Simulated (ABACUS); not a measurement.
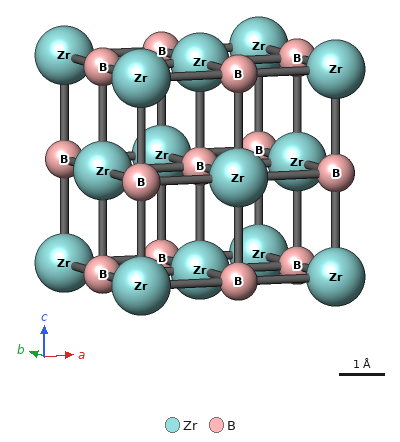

The structure (ball-and-stick view of the cell 4 times as large as that of the calculation, set on its symmetry axes, seen slightly off an axis).

**Run report: ZrB, single-point calculation at one volume of an equation of state (part 1 of 2)**

ZrB (Fm-3m, 2 atoms in the cell), computed with Kohn-Sham DFT of a periodic cell, PBE, PseudoDojo NC SR 0.4.1 PBE standard, no spin polarisation (ABACUS 3.10.1).

The structure derives from an entry of the Crystallography Open Database. It belongs to a series of runs on one base structure; here: volume scaled by 1.06.

### The input
```
INPUT_PARAMETERS
suffix              ZrB
calculation         scf
basis_type          lcao
pseudo_dir          ./
orbital_dir         ./
symmetry            1
dft_functional      pbe
ecutwfc             100
pseudo_rcut         10
nspin               1
nbands              12
ks_solver           genelpa
smearing_method     fd
smearing_sigma      0.00367493
scf_thr             1e-07
scf_nmax            100
mixing_type         broyden
mixing_beta         0.7
cal_force           1
cal_stress          1
out_mul             1
```

### File STRU
```
ATOMIC_SPECIES
Zr 91.2240 Zr.upf
B 10.8100 B.upf

NUMERICAL_ORBITAL
Zr_confined-atom_8au_4s3p3d1f.orb
B_confined-atom_7au_3s3p2d1f.orb

LATTICE_CONSTANT
1.8897261246

LATTICE_VECTORS
0.0000000000 2.3705998121 2.3705998121
2.3705998121 0.0000000000 2.3705998121
2.3705998121 2.3705998121 0.0000000000

ATOMIC_POSITIONS
Direct

Zr
0.0
1
0.0000000000 0.0000000000 0.0000000000 1 1 1

B
0.0
1
0.5000000000 0.5000000000 0.5000000000 1 1 1
```

### File KPT
```
K_POINTS
0
Gamma
10 10 10 0 0 0
```

Hardware: 4 threads of AMD EPYC (Zen 3), 24 GiB of memory available, shared host.

Run as:
```bash
OMP_NUM_THREADS=1 mpirun -np 4 abacus > log
```

### Output
```
ABACUS v3.10.1

               Atomic-orbital Based Ab-initio Computation at UStc

 ------------------------------------------------------------------------------------

 READING GENERAL INFORMATION
                           global_out_dir = OUT.ZrB/
                           global_in_card = INPUT
                               pseudo_dir = ./
                              orbital_dir = ./
                                    DSIZE = 4
                                    GSIZE = 1

 READING UNITCELL INFORMATION
                                    ntype = 2
                  lattice constant (Bohr) = 1.88973
              lattice constant (Angstrom) = 1

 READING ATOM TYPE 1
                               atom label = Zr
                      L=0, number of zeta = 4
                      L=1, number of zeta = 3
                      L=2, number of zeta = 3
                      L=3, number of zeta = 1
             number of atom for this type = 1

 READING ATOM TYPE 2
                               atom label = B
                      L=0, number of zeta = 3
                      L=1, number of zeta = 3
                      L=2, number of zeta = 2
                      L=3, number of zeta = 1
             number of atom for this type = 1

                        TOTAL ATOM NUMBER = 2
DIRECT COORDINATES
    atom                   x                   y                   z     mag                  vx                  vy                  vz
taud_Zr1            0.0000000000        0.0000000000        0.0000000000  0.0000        0.0000000000        0.0000000000        0.0000000000
taud_B1            0.5000000000        0.5000000000        0.5000000000  0.0000        0.0000000000        0.0000000000        0.0000000000

                          Volume (Bohr^3) = 179.805
                             Volume (A^3) = 26.6443

 Lattice vectors: (Cartesian coordinate: in unit of a_0)
                   +0             +2.3706             +2.3706
              +2.3706                  +0             +2.3706
              +2.3706             +2.3706                  +0
 Reciprocal vectors: (Cartesian coordinate: in unit of 2 pi/a_0)
            -0.210917           +0.210917           +0.210917
            +0.210917           -0.210917           +0.210917
            +0.210917           +0.210917           -0.210917
 The esolver type has been set to : ksdft_lcao

                PAO radial cut off (Bohr) = 10

 Read in pseudopotential file is Zr.upf
                     pseudopotential type = NC
          exchange-correlation functional = PBE
                 nonlocal core correction = 1
                        valence electrons = 12
                                     lmax = 2
                           number of zeta = 4
                     number of projectors = 6
                           L of projector = 0
                           L of projector = 0
                           L of projector = 1
                           L of projector = 1
                           L of projector = 2
                           L of projector = 2
                PAO radial cut off (Bohr) = 10

 Read in pseudopotential file is B.upf
                     pseudopotential type = NC
          exchange-correlation functional = PBE
                 nonlocal core correction = 1
                        valence electrons = 3
                                     lmax = 1
                           number of zeta = 2
                     number of projectors = 4
                           L of projector = 0
                           L of projector = 0
                           L of projector = 1
                           L of projector = 1
     initial pseudo atomic orbital number = 14

 SETUP THE ELECTRONS NUMBER
            electron number of element Zr = 12
      total electron number of element Zr = 12
             electron number of element B = 3
       total electron number of element B = 3
            AUTOSET number of electrons:  = 15
                           occupied bands = 8
                                   NLOCAL = 64
                                   NBANDS = 12
                                   NBANDS = 12
                                   NLOCAL = 64

%%%%%%%%%%%%%%%%%%%%%%%%%%%%%%%%%%%%%%%%%%%%%%%%%%%%%%%%%%%%%%%%%%%%%%%%%%%%%%%%%%%%%%%%%%%%%%%%%%%%%%%%%%
 Warning: the number of valence electrons in pseudopotential > 4 for Zr: [Kr] 4d2 5s2
 Pseudopotentials with additional electrons can yield (more) accurate outcomes, but may be less efficient.
 If you're confident that your chosen pseudopotential is appropriate, you can safely ignore this warning.
%%%%%%%%%%%%%%%%%%%%%%%%%%%%%%%%%%%%%%%%%%%%%%%%%%%%%%%%%%%%%%%%%%%%%%%%%%%%%%%%%%%%%%%%%%%%%%%%%%%%%%%%%%

 SETUP THE PLANE WAVE BASIS
 energy cutoff for charge/potential (unit:Ry) = 400
            fft grid for charge/potential = [ 45, 45, 45 ]
                        fft grid division = [ 3, 3, 3 ]
        big fft grid for charge/potential = [ 15, 15, 15 ]
                                     nbxx = 900
                                     nrxx = 24300

 SETUP PLANE WAVES FOR CHARGE/POTENTIAL
                    number of plane waves = 24309
                         number of sticks = 1111

 PARALLEL PW FOR CHARGE/POTENTIAL
     PROC   COLUMNS(POT)             PW
        1            278           6078
        2            278           6078
        3            278           6077
        4            277           6076
 --------------- sum -------------------
        4           1111          24309
                            number of |g| = 273
                                  max |g| = 36.1226
                                  min |g| = 0.133458

----------- Double Check Mixing Parameters Begin ------------
mixing_type: broyden
mixing_beta: 0.7
mixing_gg0: 1
mixing_gg0_min: 0.1
mixing_ndim: 8
----------- Double Check Mixing Parameters End ------------

 LATTICE VECTORS: (CARTESIAN COORDINATE: IN UNIT OF A0)
                   +0             +2.3706             +2.3706
              +2.3706                  +0             +2.3706
              +2.3706             +2.3706                  +0
                       right hand lattice = 1
                                   NORM_A = 3.35253
                                   NORM_B = 3.35253
                                   NORM_C = 3.35253
                           ALPHA (DEGREE) = 60
                           BETA  (DEGREE) = 60
                           GAMMA (DEGREE) = 60

 The lattice vectors have been changed (STRU_SIMPLE.cif)

(for optimal symmetric configuration:)
                             BRAVAIS TYPE = 3
                     BRAVAIS LATTICE NAME = 03. Cubic F (face-centered)
                                    ibrav = 3
                                    IBRAV = 3
                                  BRAVAIS = FACE CENTERED CUBIC
                       LATTICE CONSTANT A = 4.7412
Original cell was already a primitive cell.
                        ROTATION MATRICES = 48
              PURE POINT GROUP OPERATIONS = 48
                   SPACE GROUP OPERATIONS = 48
                              POINT GROUP = O_h
               POINT GROUP IN SPACE GROUP = O_h

 SETUP K-POINTS
                                    nspin = 1
                   Input type of k points = Monkhorst-Pack(Gamma)
                                   nkstot = 1000
                       right hand lattice = 1
(for reciprocal lattice: )
                             BRAVAIS TYPE = 2
                     BRAVAIS LATTICE NAME = 02. Cubic I (body-centered)
                                    ibrav = 2
                       right hand lattice = 1
(for k-lattice: )
                             BRAVAIS TYPE = 2
                     BRAVAIS LATTICE NAME = 02. Cubic I (body-centered)
                                    ibrav = 2
                       right hand lattice = 1
                        ROTATION MATRICES = 48
                               nkstot_ibz = 47
K-POINTS REDUCTION ACCORDING TO SYMMETRY
     IBZ    DIRECT_X    DIRECT_Y    DIRECT_Z  WEIGHT  ibz2bz
       1  0.00000000  0.00000000  0.00000000  0.0010       0
       2  0.10000000  0.10000000  0.10000000  0.0080       1
       3  0.20000000  0.20000000  0.20000000  0.0080       2
       4  0.30000000  0.30000000  0.30000000  0.0080       3
       5  0.40000000  0.40000000  0.40000000  0.0080       4
       6  0.50000000  0.50000000  0.50000000  0.0040       5
       7  0.10000000  0.10000000  0.00000000  0.0060      11
       8  0.20000000  0.20000000  0.10000000  0.0240      12
       9  0.30000000  0.30000000  0.20000000  0.0240      13
      10  0.40000000  0.40000000  0.30000000  0.0240      14
      11  0.50000000  0.50000000  0.40000000  0.0240      15
      12  0.50000000  0.40000000  0.40000000  0.0240      16
      13  0.40000000  0.30000000  0.30000000  0.0240      17
      14  0.30000000  0.20000000  0.20000000  0.0240      18
      15  0.10000000  0.10000000  0.20000000  0.0120      19
      16  0.20000000  0.20000000  0.00000000  0.0060      22
      17  0.30000000  0.30000000  0.10000000  0.0240      23
      18  0.40000000  0.40000000  0.20000000  0.0240      24
      19  0.50000000  0.50000000  0.30000000  0.0240      25
      20 -0.40000000  0.40000000  0.40000000  0.0240      26
      21  0.50000000  0.30000000  0.30000000  0.0240      27
      22  0.40000000  0.20000000  0.20000000  0.0120      28
      23  0.30000000  0.30000000  0.00000000  0.0060      33
      24  0.40000000  0.40000000  0.10000000  0.0240      34
      25  0.50000000  0.50000000  0.20000000  0.0240      35
      26 -0.30000000  0.40000000  0.40000000  0.0240      36
      27 -0.40000000  0.30000000  0.30000000  0.0120      37
      28  0.40000000  0.40000000  0.00000000  0.0060      44
      29  0.50000000  0.50000000  0.10000000  0.0240      45
      30 -0.20000000  0.40000000  0.40000000  0.0120      46
[... 17 further k points ...]

                               nkstot now = 47
[... K-POINTS DIRECT COORDINATES: 47 rows ...]

           k-point number in this process = 47
       minimum distributed K point number = 47
[... stars of the k points ...]

[... K-POINTS CARTESIAN COORDINATES: 47 rows ...]

[... K-POINTS DIRECT COORDINATES: 47 rows ...]

 SETUP PLANE WAVES FOR WAVE FUNCTIONS
     energy cutoff for wavefunc (unit:Ry) = 100
              fft grid for wave functions = [ 45, 45, 45 ]
                    number of plane waves = 4015
                         number of sticks = 337

 PARALLEL PW FOR WAVE FUNCTIONS
     PROC   COLUMNS(POT)             PW
        1             84           1005
        2             84           1003
        3             85           1004
        4             84           1003
 --------------- sum -------------------
        4            337           4015

 SET NONLOCAL PSEUDOPOTENTIAL PROJECTORS
 SET NONLOCAL PSEUDOPOTENTIAL PROJECTORS
 max number of nonlocal projetors among all species is 6

 -------------------------------------------
 SELF-CONSISTENT
 -------------------------------------------

 SETUP SEARCHING RADIUS FOR PROGRAM TO SEARCH ADJACENT ATOMS
                  longest orb rcut (Bohr) = 8
   longest nonlocal projector rcut (Bohr) = 1.58
                     search radius (Bohr) = 19.2
              searching radius is (Bohr)) = 19.2
         searching radius unit is (Bohr)) = 1.89
                         PeriodicBoundary = 1
                        Radius(unit:lat0) = 10.1
                                   glayer = [ 5, 5, 5 ]
                             glayer_minus = [ 4, 4, 4 ]

Find the coordinate range of the input atom(unit:lat0).
                                  min_tau = [ -19, -19, -19 ]
                                  max_tau = [ 21.3, 21.3, 21.3 ]
                                BoxNumber = [ 9, 9, 9 ]

 SETUP EXTENDED REAL SPACE GRID FOR GRID INTEGRATION
                          real space grid = [ 45, 45, 45 ]
                 big cell numbers in grid = [ 15, 15, 15 ]
             meshcell numbers in big cell = [ 3, 3, 3 ]
                        extended fft grid = [ 24, 24, 24 ]
                dimension of extened grid = [ 64, 64, 64 ]
                            UnitCellTotal = 125
              Atom number in sub-FFT-grid = 2
    Local orbitals number in sub-FFT-grid = 64
                                ParaV.nnr = 88848
                                 init_chg = atomic

 LCAO ALGORITHM --------------- ION=   1  ELEC=   1--------------------------------

 Density error is 0.103192477957
----------------------------------------------------------
     Energy           Rydberg                 eV
----------------------------------------------------------
 E_KohnSham     -107.0984487182      -1457.1491495287
 E_Harris       -108.6362093276      -1478.0714559768
 E_Fermi        0.9931273141         13.5121903107
----------------------------------------------------------

 LCAO ALGORITHM --------------- ION=   1  ELEC=   2--------------------------------

 Density error is 0.0460485071615
----------------------------------------------------------
     Energy           Rydberg                 eV
----------------------------------------------------------
 E_KohnSham     -107.1566550047      -1457.9410866848
 E_Harris       -106.3879074727      -1447.4817399254
 E_Fermi        1.0159817129         13.8231403597
----------------------------------------------------------

 LCAO ALGORITHM --------------- ION=   1  ELEC=   3--------------------------------

 Density error is 0.00689945075214
----------------------------------------------------------
     Energy           Rydberg                 eV
----------------------------------------------------------
 E_KohnSham     -107.1669596405      -1458.0812884469
 E_Harris       -107.1844843546      -1458.3197244139
 E_Fermi        1.0104595093         13.7480069252
----------------------------------------------------------

 LCAO ALGORITHM --------------- ION=   1  ELEC=   4--------------------------------

 Density error is 0.000714709474857
----------------------------------------------------------
     Energy           Rydberg                 eV
----------------------------------------------------------
 E_KohnSham     -107.1669722429      -1458.0814599115
 E_Harris       -107.1605805028      -1457.9944958252
 E_Fermi        1.0093494356         13.7329035968
----------------------------------------------------------

 LCAO ALGORITHM --------------- ION=   1  ELEC=   5--------------------------------

 Density error is 0.000184869770179
```
